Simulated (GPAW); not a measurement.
**CeB2C2: which magnetic order is lowest**

Aim: find out whether CeB2C2 carries moments, and which collinear order costs least.

Program: GPAW 26.7.0. Level of theory: PBE with U = 6 eV on Ce f; plane waves with GPAW's PAW setups, scalar-relativistic. Results are calculated unless marked as measured.

## Step 1: The structure

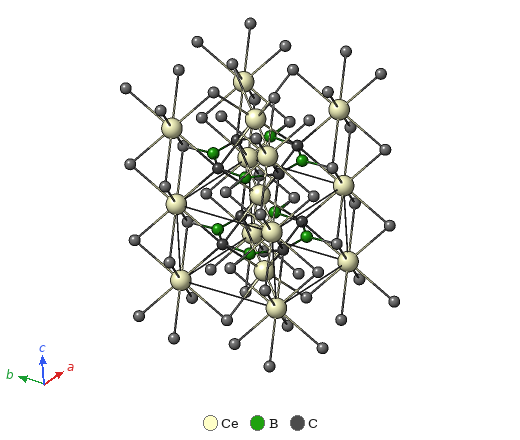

The starting structure, seen from a free direction (cerium light yellow, boron green, carbon dark grey). 1×1×2 cells are drawn. Some periodic images of atoms are drawn too.

As a file:

```cif
data_structure
_symmetry_space_group_name_H-M 'P 1'
_symmetry_Int_Tables_number 1
_cell_length_a 5.3958
_cell_length_b 5.3958
_cell_length_c 3.8442
_cell_angle_alpha 90.000
_cell_angle_beta 90.000
_cell_angle_gamma 90.000
_cell_volume 111.92
loop_
_atom_site_label
_atom_site_type_symbol
_atom_site_fract_x
_atom_site_fract_y
_atom_site_fract_z
_atom_site_occupancy
Ce1 Ce 0.00000 0.00000 0.00000 1
Ce2 Ce 0.50000 0.50000 0.00000 1
B3 B 0.36100 0.86100 0.50000 1
B4 B 0.13900 0.36100 0.50000 1
B5 B 0.63900 0.13900 0.50000 1
B6 B 0.86100 0.63900 0.50000 1
C7 C 0.16000 0.66000 0.50000 1
C8 C 0.34000 0.16000 0.50000 1
C9 C 0.84000 0.34000 0.50000 1
C10 C 0.66000 0.84000 0.50000 1
```

## Step 2: Start 1: ferro ++

Parallel moments need no larger cell; this start tests for a ferromagnetic state only. A Hubbard term is added for the open shell, at a value in common use.

The input, order1.py:

```python
import json
import numpy as np
from ase import Atoms
from ase.parallel import paropen, parprint
from gpaw import GPAW

atoms = Atoms(['Ce', 'Ce', 'B', 'B', 'B', 'B', 'C', 'C', 'C', 'C'],
    cell=[[5.3958, 0.0, 0.0],
         [0.0, 5.3958, 0.0],
         [0.0, 0.0, 3.8442]],
    scaled_positions=[[0.0, 0.0, 0.0],
         [0.5, 0.5, 0.0],
         [0.361, 0.861, 0.5],
         [0.139, 0.361, 0.5],
         [0.639, 0.139, 0.5],
         [0.861, 0.639, 0.5],
         [0.16, 0.66, 0.5],
         [0.34, 0.16, 0.5],
         [0.84, 0.34, 0.5],
         [0.66, 0.84, 0.5]],
    pbc=True,
    magmoms=[1.0, 1.0, 0.0, 0.0, 0.0, 0.0, 0.0, 0.0, 0.0, 0.0])
atoms.calc = GPAW(mode={'name': 'pw', 'ecut': 700},
    xc='PBE',
    kpts={'size': (6, 6, 10), 'gamma': True},
    occupations={'name': 'fermi-dirac', 'width': 0.1},
    convergence={'density': 1e-05, 'energy': 1e-05},
    maxiter=200,
    setups={'Ce': ':f,6.0'},
    txt='order1.txt')
e = atoms.get_potential_energy(force_consistent=True)
res = {'free_energy': e, 'energy_sigma0': atoms.get_potential_energy(), 'fermi_energy': atoms.calc.get_fermi_level()}
res['moments'] = atoms.get_magnetic_moments().tolist()
res['total'] = atoms.get_magnetic_moment()
parprint('site moments (muB):', np.round(res['moments'], 3))
parprint(f"total moment: {res['total']:.3f} muB")
parprint(f'free energy: {e:.6f} eV')
atoms.calc.write('order1.gpw')
with paropen('results.json', 'w') as f:
    json.dump(res, f)
```

Launch:

```sh
> OMP_NUM_THREADS=1 mpirun -n 2 gpaw python order1.py > order1.log
```

Numbers of over 12 decimals in the logs are rounded to 6 here.

The program printed:

```text
site moments (muB): [ 0.947  0.947 -0.    -0.    -0.    -0.    -0.003 -0.003 -0.003 -0.003]
total moment: 2.093 muB
free energy: -76.969692 eV

--- order1.txt ---
Input parameters:
  mode=PW(ecut=700),
  convergence={'density': 1e-05, 'energy': 1e-05},
  kpts=MonkhorstPack(size=(6, 6, 10), gamma=True),
  maxiter=200,
  occupations=Occupations(name='fermi-dirac', width=0.1),
  setups={'Ce': ':f,6.0'},
  xc=XC(name='PBE')

Diagonalizing LCAO Hamiltonian
Converting LCAO to pw mode
    .------------.
   /|            |
  / |            |
 *  |   B   C    |
 |  BC       CB  |
 |  .-C---B------.
 | /            /
 |/      Ce    /
 Ce-----------*

Atoms  # Å, Bohr magnetons
|   | symbol |        x |        y |        z |    initial magnetic moments |
|---|--------|----------|----------|----------|-----------------------------|
| 0 |     Ce | 0.000000 | 0.000000 | 0.000000 | ( 0.0000,  0.0000,  1.0000) |
| 1 |     Ce | 2.697900 | 2.697900 | 0.000000 | ( 0.0000,  0.0000,  1.0000) |
| 2 |      B | 1.947884 | 4.645784 | 1.922100 | ( 0.0000,  0.0000,  0.0000) |
| 3 |      B | 0.750016 | 1.947884 | 1.922100 | ( 0.0000,  0.0000,  0.0000) |
| 4 |      B | 3.447916 | 0.750016 | 1.922100 | ( 0.0000,  0.0000,  0.0000) |
| 5 |      B | 4.645784 | 3.447916 | 1.922100 | ( 0.0000,  0.0000,  0.0000) |
| 6 |      C | 0.863328 | 3.561228 | 1.922100 | ( 0.0000,  0.0000,  0.0000) |
| 7 |      C | 1.834572 | 0.863328 | 1.922100 | ( 0.0000,  0.0000,  0.0000) |
| 8 |      C | 4.532472 | 1.834572 | 1.922100 | ( 0.0000,  0.0000,  0.0000) |
| 9 |      C | 3.561228 | 4.532472 | 1.922100 | ( 0.0000,  0.0000,  0.0000) |

Unit cell  # Å
| periodic |        x |        y |        z |  lengths |    angles |
|----------|----------|----------|----------|----------|-----------|
|      yes | 5.395800 | 0.000000 | 0.000000 | 5.395800 | 90.000000 |
|      yes | 0.000000 | 5.395800 | 0.000000 | 5.395800 | 90.000000 |
|      yes | 0.000000 | 0.000000 | 3.844200 | 3.844200 | 90.000000 |

Number of symmetries: 8

BZ-sampling:
  Number of BZ points: 360
  Number of IBZ points: 66

  Monkhorst-Pack size: [6, 6, 10]
  Monkhorst-Pack shift: [0.083333, 0.083333, 0.05]

K-points  # in reciprocal-cell coordinates
|     |                                coordinates |     weight |
|-----|--------------------------------------------|------------|
|   0 | (  0.00000000,   0.00000000,   0.00000000) | 0.00277778 |
|   1 | (  0.00000000,   0.00000000,   0.10000000) | 0.00555556 |
|   2 | (  0.00000000,   0.00000000,   0.20000000) | 0.00555556 |
|   3 | (  0.00000000,   0.00000000,   0.30000000) | 0.00555556 |
|   4 | (  0.00000000,   0.00000000,   0.40000000) | 0.00555556 |
|   5 | (  0.00000000,   0.00000000,   0.50000000) | 0.00277778 |
|   6 | (  0.16666667,   0.00000000,   0.00000000) | 0.01111111 |
|   7 | (  0.16666667,   0.00000000,   0.10000000) | 0.02222222 |
|   8 | (  0.16666667,   0.00000000,   0.20000000) | 0.02222222 |
|   9 | (  0.16666667,   0.00000000,   0.30000000) | 0.02222222 |
| ... |                                            |            |
|  65 | (  0.50000000,   0.50000000,   0.50000000) | 0.00277778 |

Plane wave coefficients: 4736
Cutoff: 700.0 eV

Spin-components: 2 (collinear spins)
Bands:           37
Projectors:      56
Spin-degeneracy: 1
Datatype:        complex128

Parallelization:
  kpt:    2
  domain: 1
  band:   1

Density:
  Valence electrons: 52.0
  Components: 2
  Grid points: [35 35 24]
  Charge: 0.0  # |e|

Potential:
  Grid points: [35 35 24]

species:
  Ce:
    name:    Cerium
    Z:       58.0
    valence: 12
    core:    46
    charge:  0.0  # [|e|]
    Hubbard: {U: 6.0,  # eV
              l: 3,
              scale: True}
    compensation charges:
      type: gauss
      rc: 0.35  # [Å]
      lmax: 2
    cutoffs:
      filter: 1.17  # [Å]
      core: 2.14  # [Å]
    projectors
    | kind |    occ | energy [eV] | rcut [Å] |
    |------|--------|-------------|----------|
    |   5s |  2.000 |     -40.589 |    1.164 |
    |   6s |  2.000 |      -3.745 |    1.164 |
    |   5p |  6.000 |     -23.225 |    1.164 |
    |   6p |  0.000 |      -1.348 |    1.164 |
    |   5d |  1.000 |      -3.058 |    1.164 |
    |   4f |  1.000 |      -5.376 |    1.164 |
    |    d |        |      24.153 |    1.164 |
    |    f |        |      21.835 |    1.164 |

    Using partial waves for Ce as LCAO basis

  B:
    name:    Boron
    Z:       5.0
    valence: 3
    core:    2
    charge:  0.0  # [|e|]
    compensation charges:
      type: gauss
      rc: 0.20  # [Å]
      lmax: 2
    cutoffs:
      filter: 1.14  # [Å]
      core: 1.38  # [Å]
    projectors
    | kind |    occ | energy [eV] | rcut [Å] |
    |------|--------|-------------|----------|
    |   2s |  2.000 |      -9.443 |    0.635 |
    |   2p |  1.000 |      -3.606 |    0.635 |
    |    s |        |      17.768 |    0.635 |
    |    p |        |      23.605 |    0.635 |
    |    d |        |       0.000 |    0.635 |

    Using partial waves for B as LCAO basis

  C:
    name:    Carbon
    Z:       6.0
    valence: 4
    core:    2
    charge:  0.0  # [|e|]
    compensation charges:
      type: gauss
      rc: 0.20  # [Å]
      lmax: 2
    cutoffs:
      filter: 1.14  # [Å]
      core: 1.14  # [Å]
    projectors
    | kind |    occ | energy [eV] | rcut [Å] |
    |------|--------|-------------|----------|
    |   2s |  2.000 |     -13.751 |    0.635 |
    |   2p |  2.000 |      -5.284 |    0.635 |
    |    s |        |      13.461 |    0.635 |
    |    p |        |      21.927 |    0.635 |
    |    d |        |       0.000 |    0.635 |

    Using partial waves for C as LCAO basis

Reference energy: -488997.116060  # eV

eigensolver:
  PPCG
  Converge bands: occupied
  niter=2

density mixing:
  MSR1-Mixer
  Pratt-step length: 0.05
  Maximum mixing coefficient: 0.75
  Old densities: 10
  SVD Regularization: 0.005
  Good broyden scale: 1.0
  Trust region scale: 1.0
  Backstep threshold: 4.0
  History deletion threshold: 6.0
  Fourier metric: weight=20.0, sigma=0.015

occupation numbers:
  Fermi-Dirac:
    width: 0.1000  # eV

poisson solver:
  ecut: 5600.0  # eV

xc functional:
  name: PBE with 2 nearest neighbor stencil

convergence criteria:
- Maximum integral of absolute [dens]ity change: 1e-05 electrons / valence electron
- Maximum [total energy] change in last 3 cyles: 1e-05 eV / valence electron
- Maximum integral of absolute [eigenst]ate change: 4e-08 eV^2 / valence electron
maximum number of iterations: 200

SCF iterations
|iter     |      energy | eigst |  dens |  magmom |
|---------|-------------|-------|-------|---------|
|iter:   1|  -79.317174 | +0.88 |       |  +1.9903|
|iter:   2|  -78.366995 | -0.82 | -0.76 |  +1.9789|
|iter:   3|  -75.543671 | +0.33 | -0.82 |  +1.6269|
|iter:   4|  -75.234627 | -0.58 | -1.03 |  +1.7614|
|iter:   5|  -75.586223 | -0.50 | -1.08 |  +1.7191|
|iter:   6|  -75.088933 | -1.08 | -1.12 |  +1.6620|
|iter:   7|  -74.991295 | -1.41 | -1.38 |  +1.5573|
|iter:   8|  -75.584935 | -1.38 | -1.52 |  +1.4005|
|iter:   9|  -76.328827 | -1.23 | -1.34 |  +1.4160|
|iter:  10|  -76.675467 | -1.40 | -1.45 |  +1.5873|
|iter:  11|  -76.906825 | -1.24 | -1.62 |  +1.7860|
|iter:  12|  -76.932673 | -1.80 | -2.02 |  +1.9674|
|iter:  13|  -76.940611 | -2.27 | -2.36 |  +2.0681|
|iter:  14|  -76.941082 | -2.98 | -3.09 |  +2.0850|
|iter:  15|  -76.941146 | -3.95 | -3.13 |  +2.0876|
|iter:  16|  -76.941129c| -4.62 | -3.49 |  +2.0931|
|iter:  17|  -76.941075c| -4.72 | -3.78 |  +2.0918|
|iter:  18|  -76.941120c| -5.22 | -3.67 |  +2.0951|
|iter:  19|  -76.941122c| -5.72 | -4.03 |  +2.0938|
|iter:  20|  -76.941123c| -6.58 | -4.67 |  +2.0933|
|iter:  21|  -76.941123c| -7.26 | -5.22c|  +2.0932|
|iter:  22|  -76.941123c| -7.56c| -5.61c|  +2.0932|

Converged in 22 steps
Energy contributions relative to reference atoms: (reference = -488997.116060)

Energy contributions:
  Kinetic:          76.539446
  Coulomb:         -66.772729
  Zero:             -0.505242
  External:          0.000000
  Xc:              -86.174029
  Entropy:          -0.057138
  Spinorbit:         0.000000
  ----------------------------
  Free energy:     -76.969692
  Extrapolated:    -76.941123

dipole moment: (-34.304646, -34.304646, -48.880216)  # |e|*Ang

Total magnetic moment: (0.000000, 0.000000, 2.093180)

Local magnetic moments
|        x |        y |         z |
|----------|----------|-----------|
| 0.000000 | 0.000000 |  0.946704 |  # Ce   0
| 0.000000 | 0.000000 |  0.946703 |  # Ce   1
| 0.000000 | 0.000000 | -0.000271 |  # B    2
| 0.000000 | 0.000000 | -0.000271 |  # B    3
| 0.000000 | 0.000000 | -0.000271 |  # B    4
| 0.000000 | 0.000000 | -0.000271 |  # B    5
| 0.000000 | 0.000000 | -0.003018 |  # C    6
| 0.000000 | 0.000000 | -0.003018 |  # C    7
| 0.000000 | 0.000000 | -0.003018 |  # C    8
| 0.000000 | 0.000000 | -0.003018 |  # C    9

Fermi level: 11.211
Eigenvalues  # (at kpt = [0.000, 0.000, 0.000])
| band index |      eig [eV] | occ [0-1] |      eig [eV] | occ [0-1] |
|------------|---------------|-----------|---------------|-----------|
|          0 |       -23.593 |     1.000 |       -23.130 |     1.000 |
|        ... |               |           |               |           |
|         18 |         7.703 |     1.000 |         7.731 |     1.000 |
|         19 |         7.703 |     1.000 |         7.731 |     1.000 |
|         20 |         8.884 |     1.000 |         8.890 |     1.000 |
|         21 |         8.906 |     1.000 |         8.916 |     1.000 |
|         22 |         9.331 |     1.000 |         9.332 |     1.000 |
|         23 |         9.331 |     1.000 |         9.332 |     1.000 |
|         24 |         9.576 |     1.000 |        10.395 |     1.000 |
|         25 |         9.819 |     1.000 |        11.681 |     0.009 |
|         26 |        10.112 |     1.000 |        11.895 |     0.001 |
|         27 |        11.577 |     0.025 |        12.937 |     0.000 |
|         28 |        11.823 |     0.002 |        14.298 |     0.000 |
|         29 |        12.822 |     0.000 |        14.298 |     0.000 |
|         30 |        13.889 |     0.000 |        14.600 |     0.000 |
|         31 |        13.889 |     0.000 |        14.600 |     0.000 |
|         32 |        14.733 |     0.000 |        15.266 |     0.000 |
|         33 |        14.800 |     0.000 |        15.424 |     0.000 |
|        ... |               |           |               |           |
|         36 |        14.900 |     0.000 |        16.681 |     0.000 |

No gap
No difference between direct/indirect transitions
```

The job ended after 7 min (2 MPI ranks of Arm Neoverse V2, shared host; peak memory 1 GiB; 14 min of CPU time).

Spin moment in the augmentation sphere by atom:

```csv
atom,spin moment in the augmentation sphere (μB)
Ce1,0.947
Ce2,0.947
B3,0.000
B4,0.000
B5,0.000
B6,0.000
C7,-0.003
C8,-0.003
C9,-0.003
C10,-0.003
```

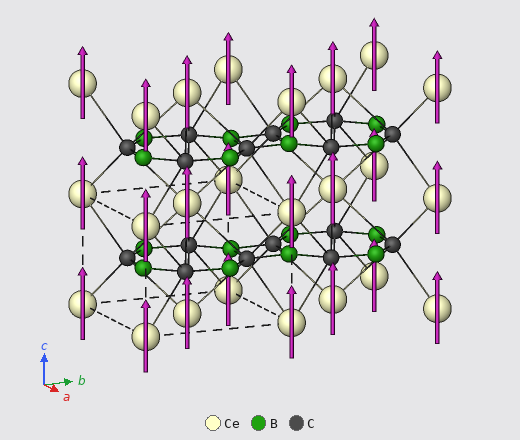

Spin moment in the augmentation sphere as arrows, the longest 0.947 μB. Up and down stand for the sign. Arrows give size and sign along the axis of quantisation, drawn up and down the page. 1×2×2 cells are drawn. Some periodic images of atoms are drawn too.

This step gave:

- magnetization: 2.093 μB
- final state: ferromagnetic

After 22 cycles the largest moment stands at 0.947 μB.

## Step 3: Order 2, typed as antiferro +-

An opposed order shows whether the pairs that it reverses prefer unlike signs.

order2.py is the script of step 2 with these lines changed:

```diff
@@ -21,3 +21,3 @@
     pbc=True,
-    magmoms=[1.0, 1.0, 0.0, 0.0, 0.0, 0.0, 0.0, 0.0, 0.0, 0.0])
+    magmoms=[1.0, -1.0, 0.0, 0.0, 0.0, 0.0, 0.0, 0.0, 0.0, 0.0])
 atoms.calc = GPAW(mode={'name': 'pw', 'ecut': 700},
@@ -29,3 +29,3 @@
     setups={'Ce': ':f,6.0'},
-    txt='order1.txt')
+    txt='order2.txt')
 e = atoms.get_potential_energy(force_consistent=True)
@@ -37,3 +37,3 @@
 parprint(f'free energy: {e:.6f} eV')
-atoms.calc.write('order1.gpw')
+atoms.calc.write('order2.gpw')
 with paropen('results.json', 'w') as f:
```

Launch:

```sh
> OMP_NUM_THREADS=1 mpirun -n 2 gpaw python order2.py > order2.log
```

The program printed:

```text
Input parameters:
  mode=PW(ecut=700),
  convergence={'density': 1e-05, 'energy': 1e-05},
  kpts=MonkhorstPack(size=(6, 6, 10), gamma=True),
  maxiter=200,
  occupations=Occupations(name='fermi-dirac', width=0.1),
  setups={'Ce': ':f,6.0'},
  xc=XC(name='PBE')

Diagonalizing LCAO Hamiltonian
Converting LCAO to pw mode
    .------------.
   /|            |
  / |            |
 *  |   B   C    |
 |  BC       CB  |
 |  .-C---B------.
 | /            /
 |/      Ce    /
 Ce-----------*

Atoms  # Å, Bohr magnetons
|   | symbol |        x |        y |        z |    initial magnetic moments |
|---|--------|----------|----------|----------|-----------------------------|
| 0 |     Ce | 0.000000 | 0.000000 | 0.000000 | ( 0.0000,  0.0000,  1.0000) |
| 1 |     Ce | 2.697900 | 2.697900 | 0.000000 | ( 0.0000,  0.0000, -1.0000) |
| 2 |      B | 1.947884 | 4.645784 | 1.922100 | ( 0.0000,  0.0000,  0.0000) |
| 3 |      B | 0.750016 | 1.947884 | 1.922100 | ( 0.0000,  0.0000,  0.0000) |
| 4 |      B | 3.447916 | 0.750016 | 1.922100 | ( 0.0000,  0.0000,  0.0000) |
| 5 |      B | 4.645784 | 3.447916 | 1.922100 | ( 0.0000,  0.0000,  0.0000) |
| 6 |      C | 0.863328 | 3.561228 | 1.922100 | ( 0.0000,  0.0000,  0.0000) |
| 7 |      C | 1.834572 | 0.863328 | 1.922100 | ( 0.0000,  0.0000,  0.0000) |
| 8 |      C | 4.532472 | 1.834572 | 1.922100 | ( 0.0000,  0.0000,  0.0000) |
| 9 |      C | 3.561228 | 4.532472 | 1.922100 | ( 0.0000,  0.0000,  0.0000) |

Number of symmetries: 8

BZ-sampling:
  Number of BZ points: 360
  Number of IBZ points: 66

  Monkhorst-Pack size: [6, 6, 10]
  Monkhorst-Pack shift: [0.083333, 0.083333, 0.05]

Plane wave coefficients: 4736
Cutoff: 700.0 eV

Spin-components: 2 (collinear spins)
Bands:           36
Projectors:      56
Spin-degeneracy: 1
Datatype:        complex128

Parallelization:
  kpt:    2
  domain: 1
  band:   1

Density:
  Valence electrons: 52.0
  Components: 2
  Grid points: [35 35 24]
  Charge: 0.0  # |e|

Potential:
  Grid points: [35 35 24]

[... setups left out ...]
Reference energy: -488997.116060  # eV

convergence criteria:
- Maximum integral of absolute [dens]ity change: 1e-05 electrons / valence electron
- Maximum [total energy] change in last 3 cyles: 1e-05 eV / valence electron
- Maximum integral of absolute [eigenst]ate change: 4e-08 eV^2 / valence electron
maximum number of iterations: 200

SCF iterations
|iter     |      energy | eigst |  dens |  magmom |
|---------|-------------|-------|-------|---------|
|iter:   1|  -79.288241 | +0.97 |       |  -0.0000|
|iter:   2|  -78.359575 | -0.74 | -0.77 |  +0.0000|
|iter:   3|  -75.850694 | +0.33 | -0.83 |  -0.0010|
|iter:   4|  -74.858198 | -0.74 | -0.95 |  +0.0079|
|iter:   5|  -75.424229 | -0.92 | -1.34 |  -0.0576|
|iter:   6|  -74.970119 | -1.35 | -1.11 |  -0.0043|
[...]
[... 52 iterations left out ...]
[...]
|iter:  69|  -75.249992 | -2.76 | -1.70 |  -0.0347|
|iter:  70|  -75.192529 | -2.91 | -2.05 |  -0.0516|
|iter:  71|  -75.181067 | -3.10 | -1.93 |  -0.0420|
|iter:  72|  -75.196184 | -3.39 | -2.43 |  -0.0368|
```

The job ended after 22 min (2 MPI ranks; peak memory 1 GiB).

The run was cut off at its time limit.

It was cut off while still iterating. More time helps where the residual falls; where it has stalled, the mixing must change.

## Step 4: Order 3, typed as no spin polarisation

This run holds no moments, which gives a state to set the others against.

nospin.py is the script of step 3 with these lines changed:

```diff
@@ -20,4 +20,3 @@
          [0.66, 0.84, 0.5]],
-    pbc=True,
-    magmoms=[1.0, -1.0, 0.0, 0.0, 0.0, 0.0, 0.0, 0.0, 0.0, 0.0])
+    pbc=True)
 atoms.calc = GPAW(mode={'name': 'pw', 'ecut': 700},
@@ -29,11 +28,7 @@
     setups={'Ce': ':f,6.0'},
-    txt='order2.txt')
+    txt='nospin.txt')
 e = atoms.get_potential_energy(force_consistent=True)
 res = {'free_energy': e, 'energy_sigma0': atoms.get_potential_energy(), 'fermi_energy': atoms.calc.get_fermi_level()}
-res['moments'] = atoms.get_magnetic_moments().tolist()
-res['total'] = atoms.get_magnetic_moment()
-parprint('site moments (muB):', np.round(res['moments'], 3))
-parprint(f"total moment: {res['total']:.3f} muB")
 parprint(f'free energy: {e:.6f} eV')
-atoms.calc.write('order2.gpw')
+atoms.calc.write('nospin.gpw')
 with paropen('results.json', 'w') as f:
```

Launch:

```sh
> OMP_NUM_THREADS=1 mpirun -n 2 gpaw python nospin.py > nospin.log
```

The program printed:

```text
free energy: -75.095307 eV

--- nospin.txt ---
Input parameters:
  mode=PW(ecut=700),
  convergence={'density': 1e-05, 'energy': 1e-05},
  kpts=MonkhorstPack(size=(6, 6, 10), gamma=True),
  maxiter=200,
  occupations=Occupations(name='fermi-dirac', width=0.1),
  setups={'Ce': ':f,6.0'},
  xc=XC(name='PBE')

Diagonalizing LCAO Hamiltonian
Converting LCAO to pw mode
    .------------.
   /|            |
[...]
|        ... |               |           |
|         18 |         7.695 |     2.000 |
|         19 |         7.695 |     2.000 |
|         20 |         8.817 |     2.000 |
|         21 |         8.896 |     2.000 |
[...]
|         31 |        12.753 |     0.000 |
|         32 |        12.830 |     0.000 |
|         33 |        12.830 |     0.000 |
|        ... |               |           |
|         35 |        13.237 |     0.000 |

No gap
No difference between direct/indirect transitions

[key lines of the parts left out:]
Free energy:     -75.095307
Converged in 45 steps
dipole moment: (-35.022437, -35.022437, -49.902987)  # |e|*Ang
Fermi level: 11.344
```

Elapsed: 7 min, on 2 MPI ranks; peak memory 0.78 GiB.

Read from the output:

| Property | Result |
| --- | --- |
| final state | non-magnetic (no spin polarisation) |

It lies 937 meV a seeded atom over the first start.

## Step 5: The states side by side

These are free energies at a smearing of 0.1 eV, so its entropy term is in the differences. They are divided by the number of seeded atoms, so that cells of unlike size compare.

Orders:

```csv
start,final state,typed order kept,energy over the lowest (meV a seeded atom),largest site moment (μB),net moment (μB a primitive cell),mesh matched,CPU time (s)
ferro ++,ferromagnetic,yes,0,0.9467,2.093,yes,836.1
no spin polarisation,non-magnetic,-,937.2,0,0,yes,841.6
```

## Step 6: What came out

* lower run: with moments
* largest site moment: 0.947 μB
* next state: non-magnetic, 937 meV a seeded atom higher
* run without spin seeds, over the lowest: 937 meV a seeded atom

What this shows: No opposed order could be compared. The parallel start holds moments up to 0.947 μB. 1 start gave no converged result and is missing from the ranking; a lower order may hide there. Under a U a spinless open shell is left with part-filled orbitals, which the U penalises, so its energy is no clean measure of what the moments gain. No antiferromagnetic order was obtained, so the session says nothing on how the moments order. Open f shells have many stationary orbital fillings, so the state need not be the lowest, and spin-only moments miss the orbital part.

[Logs and program files are shortened in this print: banners, set-up blocks, solver, clock and traceback lines can be left out without a mark of their own.]

[Logs are printed without paths, hosts, clocks, repeated set-up lines and the standing remarks that a program may print on its own settings, such as how far it seeks lower states.]

[Hosts, paths, dates, database ids (printed as entryN), source tags and the programs' standing remarks are cut or masked in the printed files.]

[Where a cell is said to come from a database of computed structures, the database is the Materials Project.]
